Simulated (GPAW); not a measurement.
**Core-hole calculation of the Li K edge in Li2O (Fm-3m)**

How does the Li K edge of Li2O (Fm-3m) move when the bonds are compressed or stretched?

Main program and level: GPAW 26.7.0; X-ray absorption from dipole matrix elements to empty bands, plane-wave PAW PBE.

### Step 1. The starting structure

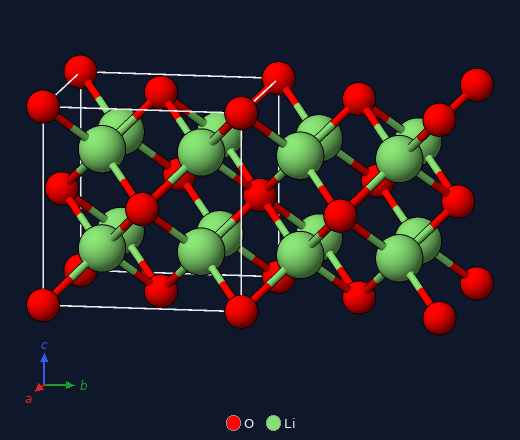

Start, viewed slightly off an axis; oxygen red, lithium green. 1×2×1 cells are drawn. This picture shows the conventional cell, with its axes. Some periodic images of atoms are drawn too.

Coordinates:

```
O Li
1.0
     0.00000    2.30500    2.30500
     2.30500    0.00000    2.30500
     2.30500    2.30500    0.00000
O Li
1 2
Cartesian
  0.0000 0.0000 0.0000
  3.4575 3.4575 3.4575
  1.1525 1.1525 1.1525
```

### Step 2. The field without a hole

A plain self-consistent run shows whether there is a gap, which decides the set-up of the core-hole run.

File scf.py:

```python
import numpy as np
from ase import Atoms
from ase.parallel import parprint, paropen
from gpaw import GPAW, PW, FermiDirac, Mixer, MixerDif, setup_paths
from gpaw.test import gen
setup_paths.insert(0, '.')
gen('Li', name='nch1s', xcname='PBE', corehole=(1, 0, 0), write_xml=True)
from gpaw.mpi import world
world.barrier()

atoms = Atoms('OLi2',
    cell=[[0, 2.305, 2.305],
     [2.305, 0, 2.305],
     [2.305, 2.305, 0]],
    scaled_positions=[[0, 0, 0],
     [0.75, 0.75, 0.75],
     [0.25, 0.25, 0.25]],
    pbc=True)
atoms.calc = calc = GPAW(legacy_gpaw=True, mode=PW(500), xc='PBE', setups={1: 'nch1s'},
    kpts={'size': (9, 9, 9), 'gamma': True}, occupations=FermiDirac(0.05),
    charge=0, mixer=Mixer(0.1, 5, 50), maxiter=150,
    convergence={'density': 0.0001}, txt='scf.txt')
energy = atoms.get_potential_energy() + calc.get_reference_energy()
ef = calc.get_fermi_level()
out = dict(energy=energy, fermi=ef, forces=atoms.get_forces().tolist())
parprint(f'all-electron energy {energy:.4f} eV, Fermi level {ef:.4f} eV')
ev = np.array([[calc.get_eigenvalues(k, s) for k in range(len(calc.get_ibz_k_points()))] for s in range(calc.get_number_of_spins())])
out['homo'], out['lumo'], out['counts'] = ev[ev < ef].max(), ev[ev > ef].min(), sorted(set((ev < ef).sum((0, 2)).tolist()))
out['filled'] = (ev[:, 0] < ef).sum(1).tolist()
import json
with paropen('out.json', 'w') as f:
    json.dump(out, f)
```

Command:

```sh
$ OMP_NUM_THREADS=1 mpirun -n 2 gpaw python scf.py
```

Numbers of over 12 decimals in the logs are rounded to 6 here.

Log:

```text
Input parameters:
  convergence: {density: 0.0001}
  kpts: {gamma: True,
         size: (9, 9, 9)}
  maxiter: 150
  mixer: {backend: pulay,
          beta: 0.1,
          method: separate,
          nmaxold: 5,
          weight: 50}
  mode: {ecut: 500.0,
         name: pw}
  occupations: {fixmagmom: False,
                name: fermi-dirac,
                width: 0.05}
  setups: {1: nch1s}
  xc: PBE

Initialize ...

[... PAW data sets ...]

Reference energy: -2446.427965  # eV

Spin-paired calculation

[... convergence settings ...]
Symmetries present (total): 24
  [... symmetry matrices ...]

729 k-points: 9 x 9 x 9 Monkhorst-Pack grid
35 k-points in the irreducible part of the Brillouin zone
       k-points in crystal coordinates                weights
   0:     0.00000000    0.00000000    0.00000000          1/729
   1:     0.11111111    0.11111111    0.00000000          6/729
   2:     0.11111111    0.11111111    0.11111111          8/729
   3:     0.22222222    0.11111111    0.11111111         12/729
   4:     0.22222222    0.22222222    0.00000000          6/729
   5:     0.22222222    0.22222222    0.11111111         24/729
   6:     0.22222222    0.22222222    0.22222222          8/729
   7:     0.33333333    0.22222222    0.11111111         24/729
   8:     0.33333333    0.22222222    0.22222222         24/729
   9:     0.33333333    0.33333333   -0.33333333         12/729
          ...
  34:     0.44444444    0.44444444    0.44444444          8/729

Wave functions: Plane wave expansion
  Cutoff energy: 500.000 eV
  Number of coefficients (min, max): 609, 634
  Pulay-stress correction: 0.000000 eV/Ang^3 (de/decut=0.000000)
  Using FFTW library
  Wavefunction extrapolation:
    Improved wavefunction reuse through dual PAW basis

Occupation numbers: Fermi-Dirac:
  width: 0.0500  # eV

Eigensolver
   Davidson(niter=2)

Densities:
  Coarse grid: 18*18*18 grid
  Fine grid: 36*36*36 grid
  Total Charge: 0.000000

Density mixing:
  Method: separate
  Backend: pulay
  Linear mixing parameter: 0.1
  old densities: 5
  Width of damping distribution: 1.1
  Damping of long wavelength oscillations: 50

[... Hamiltonian set-up ...]
Number of atoms: 3
Number of atomic orbitals: 12
Number of bands in calculation: 9
Number of valence electrons: 8
Bands to converge: occupied

... initialized

Initializing position-dependent things.

Density initialized from atomic densities
Creating initial wave functions:
  9 bands from LCAO basis set

                  Li

           Li

       O

Atomic positions and initial magnetic moments

Positions:
   0 O      0.000000    0.000000    0.000000    ( 0.0000,  0.0000,  0.0000)
   1 Li     3.457500    3.457500    3.457500    ( 0.0000,  0.0000,  0.0000)
   2 Li     1.152500    1.152500    1.152500    ( 0.0000,  0.0000,  0.0000)

Unit cell:
           periodic     x           y           z      points  spacing
  1. axis:    yes    0.000000    2.305000    2.305000    18     0.1479
  2. axis:    yes    2.305000    0.000000    2.305000    18     0.1479
  3. axis:    yes    2.305000    2.305000    0.000000    18     0.1479

  Lengths:   3.259762   3.259762   3.259762
  Angles:   60.000000  60.000000  60.000000

Effective grid spacing dv^(1/3) = 0.1613

iter:   1   -14.838197
iter:   2   -14.428935   -1.74  -0.78
iter:   3   -14.050004   -1.78  -0.88
iter:   4   -14.037433   -2.58  -1.11
iter:   5   -14.045256   -2.92  -1.59
iter:   6   -14.044847   -4.26  -2.13
iter:   7   -14.044395c  -4.48  -2.26
iter:   8   -14.044394c  -6.71  -3.58
iter:   9   -14.044394c  -6.92  -3.80
iter:  10   -14.044394c  -7.20  -3.90
iter:  11   -14.044394c  -8.88c -4.53c

Converged after 11 iterations.

Dipole moment: (-0.002273, -0.002273, -0.002273) |e|*Ang

Energy contributions relative to reference atoms: (reference = -2446.427965)

Kinetic:        +14.134618
Potential:      -12.163199
External:        +0.000000
XC:             -16.061196
Entropy (-ST):   -0.000000
Local:           +0.045383
SIC:             +0.000000
--------------------------
Free energy:    -14.044394
Extrapolated:   -14.044394

Showing only first 2 kpts
 Kpt  Band  Eigenvalues  Occupancy
  0     2      1.38043    2.00000
  0     3      1.38043    2.00000
  0     4      6.65266    0.00000
  0     5     13.35180    0.00000

  1     2      1.19497    2.00000
  1     3      1.19505    2.00000
  1     4      7.05404    0.00000
  1     5     13.47218    0.00000

Fermi level: 2.61368

Gap: 5.072 eV
Transition (v -> c):
  (s=0, k=0, n=3, [0.00, 0.00, 0.00]) -> (s=0, k=30, n=4, [0.44, 0.44, 0.00])
Direct/indirect transitions are different
Direct gap: 5.272 eV
Transition at: (s=0, k=0, n=3, [0.00, 0.00, 0.00])

Forces in eV/Ang:
  0 O     0.00000    0.00000    0.00000
  1 Li   -0.00000    0.00000    0.00000
  2 Li   -0.00000   -0.00000    0.00000
Scalar-relativistic atomic PBE calculation for Li (Lithium, Z=3)
Core hole in 1s state (1s occupation: 2.0)
300 radial gridpoints.
|------------------------------------------------|
|------------------------------------------------|
[... the atom generator's iteration count ...]

Energy contributions:
-------------------------
Kinetic:       +7.404214
XC:            -1.787076
Potential:    -13.069454
-------------------------
Total:         -7.452316

state      eigenvalue         ekin         rmax
-----------------------------------------------
1s^2.0 :    -1.905612     3.585908        0.361
2s^1.0 :    -0.105634     0.232398        3.134
2p^0.0 :    -0.040062     0.135543        3.841
-----------------------------------------------
(units: Bohr and Hartree)

Generating PAW setup
Kinetic energy of the core from tauc = 7.172750
Cutoffs:
rc(s)=2.000
rc(p)=2.000
rc(d)=2.000
rc(vbar)=1.800
rc(comp)=2.000
rc(nct)=2.000

Kinetic energy of the core states: 7.171816
Charge: 0.0
Core electrons: 2.0
Valence electrons: 1.0
Pseudo-core charge: 0.160290
Shape function alpha=2.500
Pseudo-electron charge 1.157039
state    eigenvalue         norm
--------------------------------
2s(1) :    -0.105634     0.996748
*s    :     0.894366
2p(0) :    -0.040062     0.995801
*p    :     0.959938
*d    :     0.000000
--------------------------------

Diagonalizing with gridspacing h=0.050

state   all-electron     PAW
-------------------------------
2s:      -0.105634    -0.105613
2p:      -0.040062    -0.039956
*d:                    0.026585
*f:                    0.060870
-------------------------------
all-electron energy -2460.4724 eV, Fermi level 2.6137 eV
```

Elapsed: 4.7 s, on 2 MPI ranks of Arm Neoverse V2, shared host; peak memory 0.16 GiB.

The mesh shows a gap of 5.07 eV, so the hole is first treated in a charged cell, without the excited electron.

### Step 3. Supercell without a hole, the energy reference

The photon energy needs a difference of total energies, so the cell and mesh of the coming hole run are first run without a hole.

scf.py, as its differences from that of step 2:

```diff
@@ -10,12 +10,27 @@
 
-atoms = Atoms('OLi2',
-    cell=[[0, 2.305, 2.305],
-     [2.305, 0, 2.305],
-     [2.305, 2.305, 0]],
+atoms = Atoms('O6Li12',
+    cell=[[-2.305, -2.305, -4.61],
+     [-2.305, -2.305, 4.61],
+     [-2.305, 4.61, 2.305]],
     scaled_positions=[[0, 0, 0],
-     [0.75, 0.75, 0.75],
-     [0.25, 0.25, 0.25]],
+     [0.66666667, 0, 0.33333333],
+     [0.5, 0.5, 0],
+     [0.33333333, 0, 0.66666667],
+     [0.16666667, 0.5, 0.33333333],
+     [0.83333333, 0.5, 0.66666667],
+     [0.875, 0.625, 0],
+     [0.54166667, 0.625, 0.33333333],
+     [0.375, 0.125, 0],
+     [0.20833333, 0.625, 0.66666667],
+     [0.04166667, 0.125, 0.33333333],
+     [0.70833333, 0.125, 0.66666667],
+     [0.625, 0.875, 0],
+     [0.29166667, 0.875, 0.33333333],
+     [0.125, 0.375, 0],
+     [0.95833333, 0.875, 0.66666667],
+     [0.79166667, 0.375, 0.33333333],
+     [0.45833333, 0.375, 0.66666667]],
     pbc=True)
-atoms.calc = calc = GPAW(legacy_gpaw=True, mode=PW(500), xc='PBE', setups={1: 'nch1s'},
-    kpts={'size': (9, 9, 9), 'gamma': True}, occupations=FermiDirac(0.05),
+atoms.calc = calc = GPAW(legacy_gpaw=True, mode=PW(500), xc='PBE', setups={6: 'nch1s'},
+    kpts={'size': (3, 3, 3), 'gamma': True}, occupations=FermiDirac(0.02),
     charge=0, mixer=Mixer(0.1, 5, 50), maxiter=150,
```

Log:

```text
Input parameters:
  convergence: {density: 0.0001}
  kpts: {gamma: True,
         size: (3, 3, 3)}
  maxiter: 150
  mixer: {backend: pulay,
          beta: 0.1,
          method: separate,
          nmaxold: 5,
          weight: 50}
  mode: {ecut: 500.0,
         name: pw}
  occupations: {fixmagmom: False,
                name: fermi-dirac,
                width: 0.02}
  setups: {6: nch1s}
  xc: PBE

Initialize ...

[...]
--------------------------------
2s(1) :    -0.105634     0.996748
*s    :     0.894366
2p(0) :    -0.040062     0.995801
*p    :     0.959938
*d    :     0.000000
--------------------------------

Diagonalizing with gridspacing h=0.050

state   all-electron     PAW
-------------------------------
2s:      -0.105634    -0.105613
2p:      -0.040062    -0.039956
*d:                    0.026585
*f:                    0.060870
-------------------------------
all-electron energy -14762.6176 eV, Fermi level 2.6194 eV
[key lines of the parts left out:]
Converged after 16 iterations.
Dipole moment: (0.001558, 0.001558, 0.001147) |e|*Ang
Free energy:    -84.049890
Fermi level: 2.61935
```

Elapsed: 19 s, on 2 MPI ranks; peak memory 0.27 GiB; 37 s of CPU time.

Reference energy: -14762.618 eV with the cores included.

[end of part 1 of 3]

[Banner, clock and machine lines of the logs are left out without a mark of their own.]

[Logs are printed without paths, hosts, clocks, repeated set-up lines and the standing remarks that a program may print on its own settings, such as how far it seeks lower states.]

[Hosts, paths, dates, database ids (printed as entryN), source tags and the programs' standing remarks are cut or masked in the printed files.]

[Lists of maxima count a maximum above −3 eV only where it reaches 4 % of the highest in the window and stands out from its surroundings by 2 % of it (1.5 % where it reaches 55 %); shoulders and weaker maxima are passed over, and of the rest the first, up to two pre-edge ones and the few strongest are named.]
